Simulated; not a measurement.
# Bands by layer and vacuum level of the (111) face of fcc Pd (6-atom slab), part 3 of 3

Aim: the bands that angle-resolved photoemission would see on the (111) face of fcc Pd (6-atom slab), and the vacuum level. Spin–orbit coupling is left out of the bands unless a step names it.

DFT, PBEsol, plane-wave PAW, scalar-relativistic; PAW set soft_1.

So far, work function, upper face (eV): step 2 (relaxing the atoms) 5.34; step 3 (layer-resolved bands, DOS and potential) 5.37.

### Step 4. Z+1 stand-in on atom 1

System of this step: AgPd23. The cell holds 24 atoms: 1 Ag and 23 Pd. Its edges and angles: a = 5.506 Å, b = 5.506 Å, c = 24.238 Å, α = 90.0°, β = 90.0°, γ = 60.0°. It derives from Pd. Regions: L1, 4 atoms (1 Ag and 3 Pd); L2, 4 atoms (4 Pd); L3, 4 atoms (4 Pd); mid, 4 atoms (4 Pd); rest, 8 atoms (8 Pd). Vacuum lies along c.

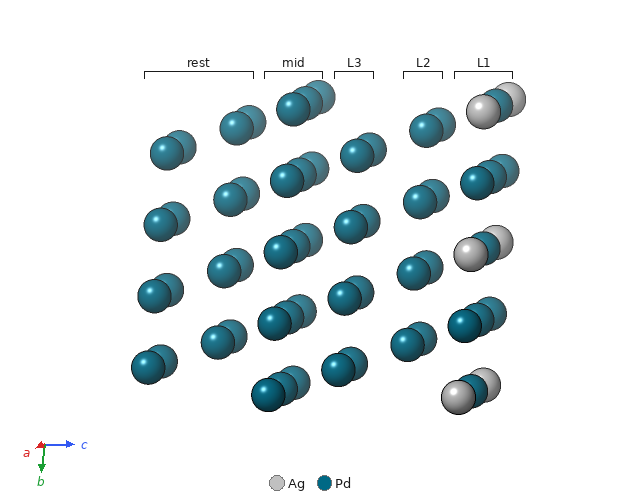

The cell of this step (silver light grey, palladium blue). 1×2×1 cells are drawn. Some periodic images of atoms are drawn too.

An atom with a screened core hole acts much like the next element, so total energies with that element on different sites give core-level shifts. The cell is repeated 2×2×1 to part the stand-in from its images.

File input.yaml:

```yaml
crystal:
  lattice:
    - [5.5055333984, 0.0, 0.0]
    - [2.7527666992, 4.7679317844, 0.0]
    - [0.0, 0.0, 24.2381229898]
  atoms:
    - { symbol: Ag, position: [0.0, 0.0, 0.7299631978] }
    - { symbol: Pd, position: [0.0, 0.5, 0.7299631978] }
    - { symbol: Pd, position: [0.5, 0.0, 0.7299631978] }
    - { symbol: Pd, position: [0.5, 0.5, 0.7299631978] }
    - { symbol: Pd, position: [0.1666666667, 0.1666666667, 0.6377767809] }
    - { symbol: Pd, position: [0.1666666667, 0.6666666667, 0.6377767809] }
    - { symbol: Pd, position: [0.6666666667, 0.1666666667, 0.6377767809] }
    - { symbol: Pd, position: [0.6666666667, 0.6666666667, 0.6377767809] }
    - { symbol: Pd, position: [0.3333333333, 0.3333333333, 0.546365484] }
    - { symbol: Pd, position: [0.3333333333, 0.8333333333, 0.546365484] }
    - { symbol: Pd, position: [0.8333333333, 0.3333333333, 0.546365484] }
    - { symbol: Pd, position: [0.8333333333, 0.8333333333, 0.546365484] }
    - { symbol: Pd, position: [0.0, 0.0, 0.453634516] }
    - { symbol: Pd, position: [0.0, 0.5, 0.453634516] }
    - { symbol: Pd, position: [0.5, 0.0, 0.453634516] }
    - { symbol: Pd, position: [0.5, 0.5, 0.453634516] }
    - { symbol: Pd, position: [0.1666666667, 0.1666666667, 0.3622232191] }
    - { symbol: Pd, position: [0.1666666667, 0.6666666667, 0.3622232191] }
    - { symbol: Pd, position: [0.6666666667, 0.1666666667, 0.3622232191] }
    - { symbol: Pd, position: [0.6666666667, 0.6666666667, 0.3622232191] }
    - { symbol: Pd, position: [0.3333333333, 0.3333333333, 0.2700368022] }
    - { symbol: Pd, position: [0.3333333333, 0.8333333333, 0.2700368022] }
    - { symbol: Pd, position: [0.8333333333, 0.3333333333, 0.2700368022] }
    - { symbol: Pd, position: [0.8333333333, 0.8333333333, 0.2700368022] }
kpoints:
  mp_grid: { grid: [12, 12, 1] }
scf:
  occupations: { method: fermi_dirac, width: 0.05 }
  n_extra_bands: 10
hamiltonian:
  xc: pbesol
  pseudopotentials: { kind: paw, paw: { folder: soft_1 }, xc_functional: pbe }
output:
  forces: true
  write_potential: true
  volumetric_format: []
efield:
  axis: 3
  dipole_correction: true
```

Launch:

```
$ dft run input.yaml --threads 4 --pin off --max-ram 22528MiB --backend cpu --events-out ev --progress --plain --runs-dir out
```

Numbers of over 12 decimals in the logs are rounded to 6 here.

Log:

```text
[...]
Crystal: 24 atoms, lattice volume = 636.251 Å³
Basis set: ecut = 420 eV, 12483 PW (Γ), exchange–correlation on 80×80×360 points (8 copies of the dense FFT grid, shifted against one another)
Bands: 227, of which v1, the nominal top of the filled ones, is band 217 counted from 1 (216 counted from 0)
Symmetry: 6 space group operations
[...]
k-points: 19 of 144 (time reversal used)
[...]
SCF iter   1: F=—  HF=-166399.171228 eV  |F-HF|=—  |Δ(HF+E_count)|=         —  Δρ=1.31e-1  dr2=1.78e2  ethr=3.10e-3  p=-0.000 e·Å  D=-3.08e-7 V/Å  ΔV_dip=0.00 eV  dr2_dipole=1.07e1  V_vac-E_F(+/−)=2.59/2.59 eV  ⟨swp⟩=5.5  Hψ=15339  notcnv=0
efield: sawtooth ramp at fractional position 0.9500 (placed from the atoms, in the widest stretch of the axis that holds none; the zero of the levels goes with the place), width 0.1000; the density the first Hamiltonian is built on has a dipole p = -0.000 e·Å; the dipole correction subtracts the counter field D = -3.08e-7 V/Å, which shifts the + side's vacuum level by +0.00 eV against the − side's; the planar-averaged density in the ramp window peaks in size at 2.4e-5 e/Å³
[...]
SCF iter   2: F=—  HF=-166410.694834 eV  |F-HF|=—  |Δ(HF+E_count)|=    1.15e1  Δρ=1.59e-1  dr2=1.47e2  ethr=3.10e-3  p=0.024 e·Å  D=6.78e-3 V/Å  ΔV_dip=-0.16 eV  dr2_dipole=2.09e-2  V_vac-E_F(+/−)=4.90/5.07 eV  ⟨swp⟩=3.9  Hψ=12341  notcnv=0
[...]
SCF iter  15: F=-166371.335402 eV  HF=-166371.335402 eV  |F-HF|=3.40e-8  |Δ(HF+E_count)|=   1.34e-9  Δρ=1.45e-6  dr2=3.79e-8  ethr=2.31e-11  p=0.021 e·Å  D=5.92e-3 V/Å  ΔV_dip=-0.14 eV  dr2_dipole=1.74e-11  V_vac-E_F(+/−)=5.23/5.37 eV  ⟨swp⟩=8.0  Hψ=27965  notcnv=0
WARN: efield: at this solve's end the planar-averaged density reaches 1.47e-5 e/Å³ inside the ramp window [0.9087, 0.0913] (bound 1e-5 e/Å³); the window's nearer edge stands 4.33 Å from this solve's nearest atom along the axis. Its work functions, free energy, forces, stress, dipole, levels and responses can be off, and this figure does not tell by how much. A short vacuum, a low `basis.ecutwfc` or `basis.ecutrho_ratio` and negative occupations (`scf.occupations.method`) can put density there. See the manual's quickstart, § The vacuum guard
SCF 1 converged in 15 iterations: F = -166371.335402 eV  dr2 = 3.79e-8
[...]
SCF converged after 15 iterations
Free energy (F): -166371.335402 eV
[...]
Internal energy: -166370.886030 eV  (E = F + TS)
E sigma→0 (E₀):  -166371.110716 eV
Entropy (-TS):   -0.449372 eV (-18.724 meV/atom)
Fermi energy:    8.497172 eV
Dipole field:    D = 0.005924 V/Å  (p = 0.020829 e·Å, saw-weighted, corrected)
Work function:   Φ+ = 5.2304 eV   Φ− = 5.3740 eV
Levels:          The Fermi level and band energies are counted from a zero that moves with the ramp; work functions are not
Vacuum region:   at the solve's end the planar-averaged density reaches 1.47e-5 e/Å³ inside the ramp window [0.9087, 0.0913] (bound 1e-5 e/Å³)
[...]
--- Forces (eV/Å), atoms counted from 1 ---
  atom   1  Ag    -0.00000000     0.00000000     0.62688219
  atom   2  Pd    -0.01819620     0.01050558    -0.06641521
  atom   3  Pd     0.00000000    -0.02101116    -0.06641521
  atom   4  Pd     0.01819620     0.01050558    -0.06641521
  atom   5  Pd     0.09864206     0.05695102    -0.08523987
  atom   6  Pd    -0.00000000    -0.11390204    -0.08523987
  atom   7  Pd    -0.09864206     0.05695102    -0.08523987
  atom   8  Pd     0.00000000     0.00000000     0.03655724
  atom   9  Pd     0.00000000     0.00000000    -0.30268143
  atom  10  Pd    -0.00459774     0.00265451    -0.13414410
  atom  11  Pd     0.00000000    -0.00530901    -0.13414410
  atom  12  Pd     0.00459774     0.00265451    -0.13414410
  atom  13  Pd     0.00000000    -0.00000000     0.15282632
  atom  14  Pd     0.00099287    -0.00057324     0.13190781
  atom  15  Pd    -0.00000000     0.00114647     0.13190781
  atom  16  Pd    -0.00099287    -0.00057324     0.13190781
  atom  17  Pd    -0.00458664    -0.00264810    -0.00765437
  atom  18  Pd    -0.00000000     0.00529620    -0.00765437
  atom  19  Pd     0.00458664    -0.00264810    -0.00765437
  atom  20  Pd    -0.00000000     0.00000000    -0.00245485
  atom  21  Pd    -0.00000000     0.00000000     0.00237180
  atom  22  Pd     0.00182086    -0.00105127    -0.00961089
  atom  23  Pd     0.00000000     0.00210254    -0.00961089
  atom  24  Pd    -0.00182086    -0.00105127    -0.00961089
  max |Σ_I F_I| component: 3.14e-5 eV/Å
--- Band table (eV; the first three rows and the last of 19) ---
  k-point 0: bands = [... 213 lower, 8.6047, 8.6976, 8.7092, 8.7092, 8.8289, 8.8289, 8.8292, 8.9139, ... 6 higher]
  k-point 1: bands = [... 213 lower, 8.5715, 8.6387, 8.6461, 8.6685, 8.7482, 8.7510, 8.7800, 8.8363, ... 6 higher]
  k-point 2: bands = [... 213 lower, 8.5021, 8.5184, 8.5699, 8.6343, 8.6729, 8.6973, 8.7479, 8.7618, ... 6 higher]
  k-point 18: bands = [... 213 lower, 8.2691, 8.2734, 8.2776, 8.2970, 8.3042, 8.3045, 8.3208, 8.3528, ... 6 higher]
```

Elapsed: 3.6 min, on 4 threads of Arm Neoverse V1, shared host; peak memory 4.1 GiB.

This step gave:

- free energy: -166371.3354 eV
- energy at zero smearing: -166371.1107 eV
- smearing term TS: 0.4494 eV
- Fermi energy: 8.497 eV
- symmetry operations: 6

### Step 5. Z+1 stand-in on atom 5

System of this step: AgPd23. The cell holds 24 atoms: 23 Pd and 1 Ag. Cell: a = 5.506 Å, b = 5.506 Å, c = 24.238 Å, α = 90.0°, β = 90.0°, γ = 60.0°. It derives from Pd. Regions: L1, 4 atoms (4 Pd); L2, 4 atoms (1 Ag and 3 Pd); L3, 4 atoms (4 Pd); mid, 4 atoms (4 Pd); rest, 8 atoms (8 Pd). Vacuum lies along c.

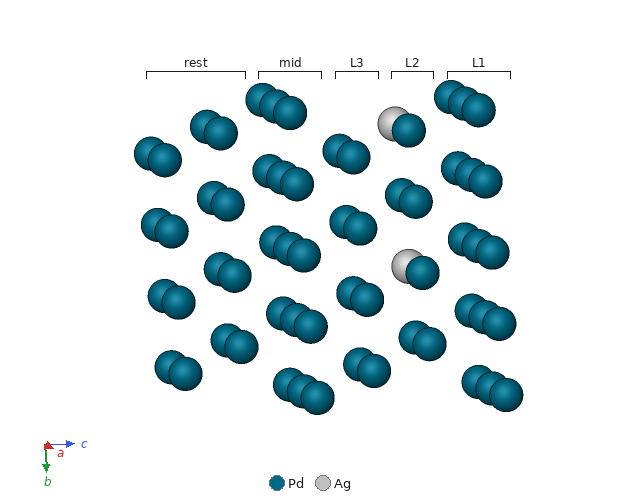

The cell of this step (palladium blue, silver light grey). 1×2×1 cells are drawn. Some periodic images of atoms are drawn too.

The same swap on atom 5.

input.yaml: that of step 4 with these lines changed.

```diff
@@ -6,3 +6,3 @@
   atoms:
-    - { symbol: Ag, position: [0.0, 0.0, 0.7299631978] }
+    - { symbol: Pd, position: [0.0, 0.0, 0.7299631978] }
     - { symbol: Pd, position: [0.0, 0.5, 0.7299631978] }
@@ -10,3 +10,3 @@
     - { symbol: Pd, position: [0.5, 0.5, 0.7299631978] }
-    - { symbol: Pd, position: [0.1666666667, 0.1666666667, 0.6377767809] }
+    - { symbol: Ag, position: [0.1666666667, 0.1666666667, 0.6377767809] }
     - { symbol: Pd, position: [0.1666666667, 0.6666666667, 0.6377767809] }
```

Log:

```text
[...]
Crystal: 24 atoms, lattice volume = 636.251 Å³
Basis set: ecut = 420 eV, 12483 PW (Γ), exchange–correlation on 80×80×360 points (8 copies of the dense FFT grid, shifted against one another)
Bands: 227, of which v1, the nominal top of the filled ones, is band 217 counted from 1 (216 counted from 0)
Symmetry: 6 space group operations
[...]
k-point 0: bands = [... 213 lower, 8.6373, 8.6660, 8.7877, 8.7882, 8.7882, 8.8038, 8.8038, 8.8175, ... 6 higher]
  k-point 1: bands = [... 213 lower, 8.5920, 8.6183, 8.6849, 8.6948, 8.7142, 8.7362, 8.7456, 8.7604, ... 6 higher]
  k-point 2: bands = [... 213 lower, 8.4980, 8.5057, 8.5709, 8.5921, 8.6414, 8.6439, 8.7057, 8.7471, ... 6 higher]
  k-point 18: bands = [... 213 lower, 8.2126, 8.2290, 8.2318, 8.2346, 8.2384, 8.2801, 8.2921, 8.2929, ... 6 higher]
[key lines of the parts left out:]
SCF converged after 15 iterations
Free energy (F): -166371.125439 eV
Fermi energy:    8.457482 eV
Dipole field:    D = -0.000322 V/Å  (p = -0.001133 e·Å, saw-weighted, corrected)
Work function:   Φ+ = 5.3835 eV   Φ− = 5.3757 eV
```

It took 3.3 min on 4 threads; peak memory 4.2 GiB; 13 min of CPU time.

This step gave:

```
free energy             : -166371.1254 eV
energy at zero smearing : -166370.9058 eV
smearing term TS        : 0.4393 eV
Fermi energy            : 8.457 eV
```

### Step 6. Z+1 stand-in on atom 9

System of this step: AgPd23. The cell holds 24 atoms: 23 Pd and 1 Ag. Cell: a = 5.506 Å, b = 5.506 Å, c = 24.238 Å, α = 90.0°, β = 90.0°, γ = 60.0°. It derives from Pd. Regions: L1, 4 atoms (4 Pd); L2, 4 atoms (4 Pd); L3, 4 atoms (1 Ag and 3 Pd); mid, 4 atoms (4 Pd); rest, 8 atoms (8 Pd). Vacuum lies along c.

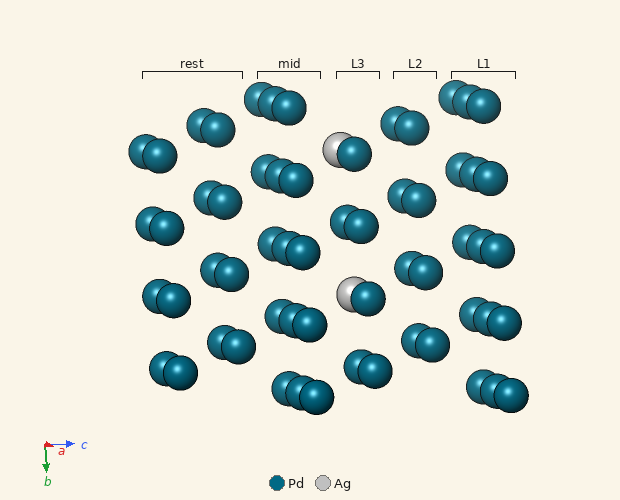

The cell of this step (palladium blue, silver light grey). 1×2×1 cells are drawn. Some periodic images of atoms are drawn too.

The same swap on atom 9.

input.yaml: that of step 5 with these lines changed.

```diff
@@ -10,3 +10,3 @@
     - { symbol: Pd, position: [0.5, 0.5, 0.7299631978] }
-    - { symbol: Ag, position: [0.1666666667, 0.1666666667, 0.6377767809] }
+    - { symbol: Pd, position: [0.1666666667, 0.1666666667, 0.6377767809] }
     - { symbol: Pd, position: [0.1666666667, 0.6666666667, 0.6377767809] }
@@ -14,3 +14,3 @@
     - { symbol: Pd, position: [0.6666666667, 0.6666666667, 0.6377767809] }
-    - { symbol: Pd, position: [0.3333333333, 0.3333333333, 0.546365484] }
+    - { symbol: Ag, position: [0.3333333333, 0.3333333333, 0.546365484] }
     - { symbol: Pd, position: [0.3333333333, 0.8333333333, 0.546365484] }
```

Log:

```text
[...]
Crystal: 24 atoms, lattice volume = 636.251 Å³
Basis set: ecut = 420 eV, 12483 PW (Γ), exchange–correlation on 80×80×360 points (8 copies of the dense FFT grid, shifted against one another)
Bands: 227, of which v1, the nominal top of the filled ones, is band 217 counted from 1 (216 counted from 0)
Symmetry: 6 space group operations
[...]
k-point 0: bands = [... 213 lower, 8.6196, 8.6698, 8.7839, 8.7859, 8.7859, 8.8018, 8.8018, 8.8025, ... 6 higher]
  k-point 1: bands = [... 213 lower, 8.5756, 8.6228, 8.6863, 8.6895, 8.7228, 8.7330, 8.7413, 8.7539, ... 6 higher]
  k-point 2: bands = [... 213 lower, 8.4998, 8.5524, 8.5628, 8.5863, 8.6208, 8.6410, 8.7079, 8.7234, ... 6 higher]
  k-point 18: bands = [... 213 lower, 8.2115, 8.2229, 8.2265, 8.2266, 8.2446, 8.2491, 8.2950, 8.3177, ... 6 higher]
[key lines of the parts left out:]
SCF converged after 15 iterations
Free energy (F): -166371.053183 eV
Fermi energy:    8.459593 eV
Dipole field:    D = -0.000443 V/Å  (p = -0.001556 e·Å, saw-weighted, corrected)
Work function:   Φ+ = 5.3856 eV   Φ− = 5.3749 eV
```

It took 3.4 min on 4 threads; peak memory 4.2 GiB.

Numbers from this step:

- free energy: -166371.0532 eV
- energy at zero smearing: -166370.8357 eV
- smearing term TS: 0.4351 eV
- Fermi energy: 8.460 eV

### Step 7. Z+1 stand-in on atom 13

System of this step: AgPd23. The cell holds 24 atoms: 23 Pd and 1 Ag. Its edges and angles: a = 5.506 Å, b = 5.506 Å, c = 24.238 Å, α = 90.0°, β = 90.0°, γ = 60.0°. It derives from Pd. Regions: L1, 4 atoms (4 Pd); L2, 4 atoms (4 Pd); L3, 4 atoms (4 Pd); mid, 4 atoms (1 Ag and 3 Pd); rest, 8 atoms (8 Pd). Vacuum lies along c.

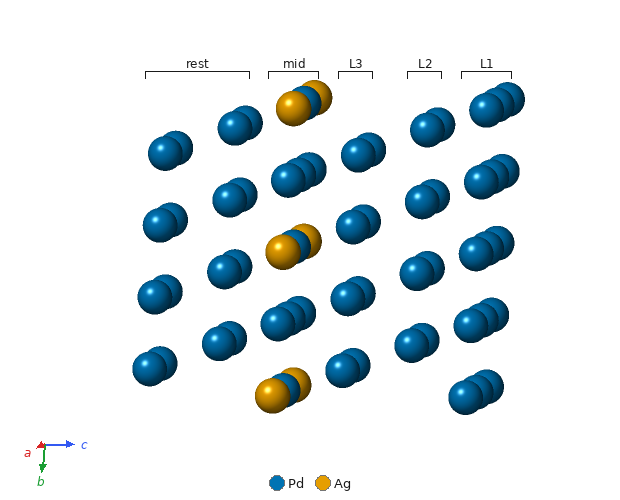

The cell of this step (palladium blue, silver orange). 1×2×1 cells are drawn. Some periodic images of atoms are drawn too.

The same swap on atom 13.

input.yaml: that of step 6 with these lines changed.

```diff
@@ -14,3 +14,3 @@
     - { symbol: Pd, position: [0.6666666667, 0.6666666667, 0.6377767809] }
-    - { symbol: Ag, position: [0.3333333333, 0.3333333333, 0.546365484] }
+    - { symbol: Pd, position: [0.3333333333, 0.3333333333, 0.546365484] }
     - { symbol: Pd, position: [0.3333333333, 0.8333333333, 0.546365484] }
@@ -18,3 +18,3 @@
     - { symbol: Pd, position: [0.8333333333, 0.8333333333, 0.546365484] }
-    - { symbol: Pd, position: [0.0, 0.0, 0.453634516] }
+    - { symbol: Ag, position: [0.0, 0.0, 0.453634516] }
     - { symbol: Pd, position: [0.0, 0.5, 0.453634516] }
```

Log:

```text
[...]
Crystal: 24 atoms, lattice volume = 636.251 Å³
Basis set: ecut = 420 eV, 12483 PW (Γ), exchange–correlation on 80×80×360 points (8 copies of the dense FFT grid, shifted against one another)
Bands: 227, of which v1, the nominal top of the filled ones, is band 217 counted from 1 (216 counted from 0)
Symmetry: 6 space group operations
[...]
k-point 0: bands = [... 213 lower, 8.6196, 8.6698, 8.7839, 8.7859, 8.7859, 8.8018, 8.8018, 8.8025, ... 6 higher]
  k-point 1: bands = [... 213 lower, 8.5756, 8.6228, 8.6863, 8.6895, 8.7228, 8.7330, 8.7413, 8.7539, ... 6 higher]
  k-point 2: bands = [... 213 lower, 8.4998, 8.5524, 8.5628, 8.5863, 8.6208, 8.6410, 8.7079, 8.7234, ... 6 higher]
  k-point 18: bands = [... 213 lower, 8.2115, 8.2229, 8.2265, 8.2266, 8.2446, 8.2491, 8.2950, 8.3177, ... 6 higher]
[key lines of the parts left out:]
SCF converged after 15 iterations
Free energy (F): -166371.053183 eV
Fermi energy:    8.459587 eV
Dipole field:    D = 0.000414 V/Å  (p = 0.001455 e·Å, saw-weighted, corrected)
Work function:   Φ+ = 5.3752 eV   Φ− = 5.3852 eV
```

The job ended after 3.2 min (4 threads; peak memory 4.2 GiB; 13 min of CPU time).

### Step 8. Shifts from the Z+1 runs

An atom with a screened core hole acts like the next element, so the difference of two such total energies is the shift between the two sites; positive is more bound. Shifts count from the last listed atom of each element.

```csv
atom,region,replaced by,shell meant,free energy (eV),shift (eV)
Pd1,layer 1,Ag,3d,-166371.335,-0.28
Pd5,layer 2,Ag,3d,-166371.125,-0.07
Pd9,layer 3,Ag,3d,-166371.053,+0.00
Pd13,middle,Ag,3d,-166371.053,+0.00
```

The stand-in's nearest image is 5.5 Å away. The method gives no absolute levels and the same shift for every shell of an atom. Sites with equal energies can be equivalent by symmetry.

### Step 9. What came out

```json
{
  "work function": "5.37 eV",
  "states held at the top": "-0.23 eV at Γ (47 % on each face); 0.33 eV at M (50 % on each face); -2.26 eV at K (50 % on each face); -2.27 eV at K (50 % on each face)",
  "Pd 4d centre of the filled part above −10 eV, from the plotted curve, layer 1": "-2.10 eV",
  "Pd 4d centre of the filled part above −10 eV, from the plotted curve, layer 3": "-2.58 eV",
  "Pd 4d centre of the filled part above −10 eV, from the plotted curve, middle": "-2.58 eV",
  "Pd core shifts among the listed atoms, from the last listed one": "-0.28 to +0.00 eV"
}
```

**Reading.** The Fermi level of the (111) face of fcc Pd (6-atom slab) lies 5.37 eV below the vacuum. 7 levels of weight over 0.3 between −3.0 and 3.0 eV at the labelled points keep to the outer layers (over 36 % in the top region, under 6 % in the middle), as surface states do (in so thin a slab a quantum-well level with a node in the middle can look the same); of these the nearest to the zero is at -0.23 eV (Γ). Core shifts by the Z+1 route: Pd -0.28 to +0.00 eV. Among the sites run, the most bound Pd 3d level is that of Pd9 (layer 3), tied with Pd13, bonded to 12 Pd; the least bound, 0.28 eV shallower, that of Pd1 (layer 1), bonded to 9 Pd. Small or evenly spaced maxima in the DOS and spectra can be ripples of the k-mesh or the slab's few quantum-well levels. Spin–orbit coupling is left out, which matters for the heavy atoms here. The slab's own atoms span 11.1 Å, so bulk bands appear as a few quantum-well levels, and states of the two faces can mix. The program warns of density or levels in the vacuum in some of these runs, so vacuum levels and energy differences can be a little off.

[Logs are printed without paths, hosts, clocks, repeated set-up lines and the standing remarks that a program may print on its own settings, such as how far it seeks lower states.]

[Hosts, paths, dates, database ids (printed as entryN), source tags and the programs' standing remarks are cut or masked in the printed files.]

[Maps of the electrostatic potential energy from the program leave out the sawtooth potential of an applied field or a dipole correction, so their vacuum need not be flat; work functions include it.]
